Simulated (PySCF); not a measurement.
# NaF: the SCF solver's settings, part 2 of 2

PySCF 2.14.0; each run moves one setting of the base script, with the edits that it forces. Earlier steps stand in the parts before.

### 6 Point-group symmetry off

Run 4 changes point-group symmetry: on → off.

input.py reads:

```python
from pyscf import gto, dft

mol = gto.M(
    atom='Na 0 0 0; F 0 0 2.037',
    basis='cc-pvdz',
    charge=0,
    spin=0,
    verbose=4,
)
mf = dft.RKS(mol, xc='b3pw91')
mf = mf.density_fit(auxbasis='def2-universal-jkfit')
mf.kernel()
mf.dip_moment()
print('orbital energies (hartree):', mf.mo_energy[..., max(0, mol.nelec[1]-3):mol.nelec[0]+3].round(4))
```

Run with:

```
$ OMP_NUM_THREADS=1 python input.py
```

The log of the run:

```text
PySCF version 2.14.0

[INPUT] verbose = 4
[INPUT] num. atoms = 2
[INPUT] num. electrons = 20
[INPUT] charge = 0
[INPUT] spin (= nelec alpha-beta = 2S) = 0
[INPUT] symmetry False subgroup None
[INPUT] Mole.unit = angstrom
[INPUT] Symbol           X                Y                Z      unit          X                Y                Z       unit  Magmom
[INPUT]  1 Na     0.000000000000   0.000000000000   0.000000000000 AA    0.000000000000   0.000000000000   0.000000000000 Bohr   0.0
[INPUT]  2 F      0.000000000000   0.000000000000   2.037000000000 AA    0.000000000000   0.000000000000   3.849372115739 Bohr   0.0

nuclear repulsion = 25.7184800594404
number of shells = 10
number of NR pGTOs = 67
number of NR cGTOs = 32
basis = cc-pvdz
ecp = {}

******** <class 'pyscf.df.df_jk.DFRKS'> ********
method = DFRKS
initial guess = minao
damping factor = 0
level_shift factor = 0
DIIS = <class 'pyscf.scf.diis.CDIIS'>
diis_start_cycle = 1
diis_space = 8
diis_damp = 0
SCF conv_tol = 1e-09
SCF conv_tol_grad = None
SCF max_cycles = 50
direct_scf = False
XC library pyscf.dft.libxc version 7.0.0
    S. Lehtola, C. Steigemann, M. J.T. Oliveira, and M. A.L. Marques.,  SoftwareX 7, 1–5 (2018)
XC functionals = b3pw91
    A. D. Becke.,  J. Chem. Phys. 98, 5648 (1993)
radial grids:
    Treutler-Ahlrichs [JCP 102, 346 (1995); DOI:10.1063/1.469408] (M4) radial grids

becke partition: Becke, JCP 88, 2547 (1988); DOI:10.1063/1.454033
pruning grids: <function nwchem_prune>
grids dens level: 3
symmetrized grids: False
atomic radii adjust function: <function treutler_atomic_radii_adjust>
small_rho_cutoff = 0
Set gradient conv threshold to 3.16228e-05
Initial guess from minao.
tot grids = 32368
******** <class 'pyscf.df.df.DF'> ********
auxbasis = def2-universal-jkfit
init E= -261.900572086384
  HOMO = -0.501343056146988  LUMO = -0.0875546855342155  gap/eV = 11.25976
cycle= 1 E= -261.969945407532  delta_E= -0.0694  |g|= 0.825  |ddm|= 0.73
  HOMO = -4.01625133077056e-06  LUMO = 0.0277448551819246  gap/eV = 0.75509
cycle= 2 E= -254.325244795909  delta_E= 7.64  |g|= 4.42  |ddm|= 2.89
  HOMO = -0.244977991543794  LUMO = -0.0551172984797881  gap/eV = 5.16637
cycle= 3 E= -262.093839072624  delta_E= -7.77  |g|= 0.169  |ddm|= 2.77
  HOMO = -0.187002650155052  LUMO = -0.0545147675614417  gap/eV = 3.60518
cycle= 4 E= -262.097866594549  delta_E= -0.00403  |g|= 0.0782  |ddm|= 0.193
  HOMO = -0.204193069083711  LUMO = -0.0565388350462359  gap/eV = 4.01788
cycle= 5 E= -262.098844074312  delta_E= -0.000977  |g|= 0.0199  |ddm|= 0.041
  HOMO = -0.208789001381384  LUMO = -0.0567710661729564  gap/eV = 4.13662
cycle= 6 E= -262.098914205797  delta_E= -7.01e-05  |g|= 0.000841  |ddm|= 0.0141
  HOMO = -0.208918043941294  LUMO = -0.0567059383696895  gap/eV = 4.14190
cycle= 7 E= -262.098914353965  delta_E= -1.48e-07  |g|= 0.000181  |ddm|= 0.00092
  HOMO = -0.208861075327692  LUMO = -0.0566849088462966  gap/eV = 4.14092
cycle= 8 E= -262.098914360611  delta_E= -6.65e-09  |g|= 2.38e-05  |ddm|= 0.000159
  HOMO = -0.208853565090485  LUMO = -0.0566820545399196  gap/eV = 4.14080
cycle= 9 E= -262.098914360754  delta_E= -1.43e-10  |g|= 4.44e-07  |ddm|= 2.79e-05
  HOMO = -0.208853593178068  LUMO = -0.0566820029118857  gap/eV = 4.14080
Extra cycle  E= -262.098914360755  delta_E= -2.84e-13  |g|= 1.8e-07  |ddm|= 1.35e-06
converged SCF energy = -262.098914360755
Dipole moment(X, Y, Z, Debye):  0.00000,  0.00000, -8.01589
orbital energies (hartree): [-0.2177 -0.2089 -0.2089 -0.0567  0.0085  0.0085]
```

It took 1.2 s on 1 thread of Arm Neoverse V2, shared host.

Outcome: E(SCF) = -262.098914 Eh (no change), 9 cycles, μ = 8.02 D.

### 7 Damping 0.5

Run 5 changes damping: none → 0.5.

input.py reads:

```python
from pyscf import gto, dft

mol = gto.M(
    atom='Na 0 0 0; F 0 0 2.037',
    basis='cc-pvdz',
    charge=0,
    spin=0,
    symmetry=True,
    verbose=4,
)
mf = dft.RKS(mol, xc='b3pw91')
mf = mf.density_fit(auxbasis='def2-universal-jkfit')
mf.damp = 0.5
mf.diis_start_cycle = 8
mf.kernel()
mf.dip_moment()
print('orbital energies (hartree):', mf.mo_energy[..., max(0, mol.nelec[1]-3):mol.nelec[0]+3].round(4))
```

Run with:

```
$ OMP_NUM_THREADS=1 python input.py
```

The log of the run:

```text
PySCF version 2.14.0

[INPUT] verbose = 4
[INPUT] num. atoms = 2
[INPUT] num. electrons = 20
[INPUT] charge = 0
[INPUT] spin (= nelec alpha-beta = 2S) = 0
[INPUT] symmetry True subgroup None
[INPUT] Mole.unit = angstrom
[INPUT] Symbol           X                Y                Z      unit          X                Y                Z       unit  Magmom
[INPUT]  1 Na     0.000000000000   0.000000000000   0.000000000000 AA    0.000000000000   0.000000000000   0.000000000000 Bohr   0.0
[INPUT]  2 F      0.000000000000   0.000000000000   2.037000000000 AA    0.000000000000   0.000000000000   3.849372115739 Bohr   0.0

nuclear repulsion = 25.7184800594404
point group symmetry = Coov
symmetry origin: [0.         0.         1.73221745]
symmetry axis x: [1. 0. 0.]
symmetry axis y: [0. 1. 0.]
symmetry axis z: [0. 0. 1.]
num. orbitals of irrep A1 = 14
num. orbitals of irrep E1x = 7
num. orbitals of irrep E1y = 7
num. orbitals of irrep E2x = 2
num. orbitals of irrep E2y = 2
number of shells = 10
number of NR pGTOs = 67
number of NR cGTOs = 32
basis = cc-pvdz
ecp = {}

******** <class 'pyscf.df.df_jk.DFSymAdaptedRKS'> ********
method = DFSymAdaptedRKS
initial guess = minao
damping factor = 0.5
level_shift factor = 0
DIIS = <class 'pyscf.scf.diis.CDIIS'>
diis_start_cycle = 8
diis_space = 8
diis_damp = 0
SCF conv_tol = 1e-09
SCF conv_tol_grad = None
SCF max_cycles = 50
direct_scf = False
XC library pyscf.dft.libxc version 7.0.0
    S. Lehtola, C. Steigemann, M. J.T. Oliveira, and M. A.L. Marques.,  SoftwareX 7, 1–5 (2018)
XC functionals = b3pw91
    A. D. Becke.,  J. Chem. Phys. 98, 5648 (1993)
radial grids:
    Treutler-Ahlrichs [JCP 102, 346 (1995); DOI:10.1063/1.469408] (M4) radial grids

becke partition: Becke, JCP 88, 2547 (1988); DOI:10.1063/1.454033
pruning grids: <function nwchem_prune>
grids dens level: 3
symmetrized grids: True
atomic radii adjust function: <function treutler_atomic_radii_adjust>
small_rho_cutoff = 0
Freeze 0 electrons in irreps []
    20 free electrons in irreps A1 E1x E1y E2x E2y
Set gradient conv threshold to 3.16228e-05
Initial guess from minao.
tot grids = 32368
******** <class 'pyscf.df.df.DF'> ********
auxbasis = def2-universal-jkfit
init E= -261.900572086384
HOMO (E1y) = -0.501343056146995  LUMO (A1) = -0.0875546855342177  gap/eV = 11.25976
cycle= 1 E= -261.969945407532  delta_E= -0.0694  |g|= 0.825  |ddm|= 0.73
HOMO (E1y) = -0.218622540929442  LUMO (A1) = -0.0665924093421255  gap/eV = 4.13695
cycle= 2 E= -262.091363890977  delta_E= -0.121  |g|= 0.231  |ddm|= 0.687
HOMO (E1y) = -0.234305145695453  LUMO (A1) = -0.061722563554464  gap/eV = 4.69621
cycle= 3 E= -262.097461177438  delta_E= -0.0061  |g|= 0.054  |ddm|= 0.129
HOMO (E1y) = -0.207423604172004  LUMO (A1) = -0.0585345515226279  gap/eV = 4.05148
cycle= 4 E= -262.098616045048  delta_E= -0.00115  |g|= 0.0446  |ddm|=  0.1
HOMO (E1y) = -0.211580216854965  LUMO (A1) = -0.0576401861300759  gap/eV = 4.18892
cycle= 5 E= -262.098847422784  delta_E= -0.000231  |g|= 0.0103  |ddm|= 0.0241
HOMO (E1y) = -0.207281682393432  LUMO (A1) = -0.0570286967048559  gap/eV = 4.08859
cycle= 6 E= -262.098899076551  delta_E= -5.17e-05  |g|= 0.00996  |ddm|= 0.0212
HOMO (E1y) = -0.208832739016531  LUMO (A1) = -0.0568671127707292  gap/eV = 4.13520
cycle= 7 E= -262.098910787181  delta_E= -1.17e-05  |g|= 0.00236  |ddm|= 0.00554
HOMO (E1y) = -0.20751279823713  LUMO (A1) = -0.0566257920930342  gap/eV = 4.10584
cycle= 8 E= -262.098907412909  delta_E= 3.37e-06  |g|= 0.00626  |ddm|= 0.00944
HOMO (E1y) = -0.210922883243793  LUMO (A1) = -0.05675500915665  gap/eV = 4.19512
cycle= 9 E= -262.09888769068  delta_E= 1.97e-05  |g|= 0.0124  |ddm|= 0.0131
HOMO (E1y) = -0.2088781200359  LUMO (A1) = -0.056685415726768  gap/eV = 4.14137
cycle= 10 E= -262.098914359101  delta_E= -2.67e-05  |g|= 8.87e-05  |ddm|= 0.00843
HOMO (E1y) = -0.208851308437251  LUMO (A1) = -0.0566823733002342  gap/eV = 4.14073
cycle= 11 E= -262.098914360739  delta_E= -1.64e-09  |g|= 8.69e-06  |ddm|= 7.62e-05
HOMO (E1y) = -0.208853390461215  LUMO (A1) = -0.0566820188259154  gap/eV = 4.14079
cycle= 12 E= -262.098914360755  delta_E= -1.58e-11  |g|= 9.48e-07  |ddm|= 1.02e-05
HOMO (E1y) = -0.208853921316483  LUMO (A1) = -0.0566820076896315  gap/eV = 4.14081
Extra cycle  E= -262.098914360754  delta_E= 3.41e-13  |g|= 1.71e-06  |ddm|= 2.1e-06
converged SCF energy = -262.098914360754
Dipole moment(X, Y, Z, Debye):  0.00000,  0.00000, -8.01589
orbital energies (hartree): [-0.2177 -0.2089 -0.2089 -0.0567  0.0085  0.0085]
```

Run time: 1.4 s. Hardware: 1 thread of Arm Neoverse V2, shared host.

Outcome: E(SCF) = -262.098914 Eh (no change), 12 cycles, μ = 8.02 D.

The script also starts DIIS later, which adds to the count of cycles.

### 8 Side by side

This closing draws on all 2 parts.

```csv
run,E(SCF) (hartree),from base (eV),cycles,gap (eV),SCF dipole (D)
base,-262.098914,0,9,4.14,8.02
DIIS space 2,-262.098914,0.0000,9,4.14,8.02
convergence threshold 1e-13 hartree,-262.098914,0.0000,13,4.14,8.02
second-order solver on,-262.098914,0.0000,5 macro,4.14,8.02
point-group symmetry off,-262.098914,0.0000,9,4.14,8.02
damping 0.5,-262.098914,0.0000,12,4.14,8.02
```

Wall time on 1 thread of Arm Neoverse V2, shared host, start-up included: base 1.1 s; DIIS space 2 1.1 s; convergence threshold 1e-13 hartree 1.5 s; second-order solver on 2.6 s; point-group symmetry off 1.2 s; damping 0.5 1.4 s.

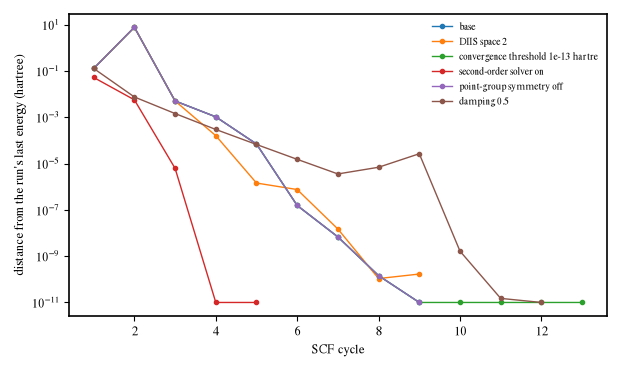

Convergence of the SCF energy, run by run.

**Reading.** No change of the SCF energy comes from DIIS space 2 or convergence threshold 1e-13 hartree or second-order solver on or point-group symmetry off or damping 0.5. The base needs 9 cycles and the run with damping 0.5 needs 12.
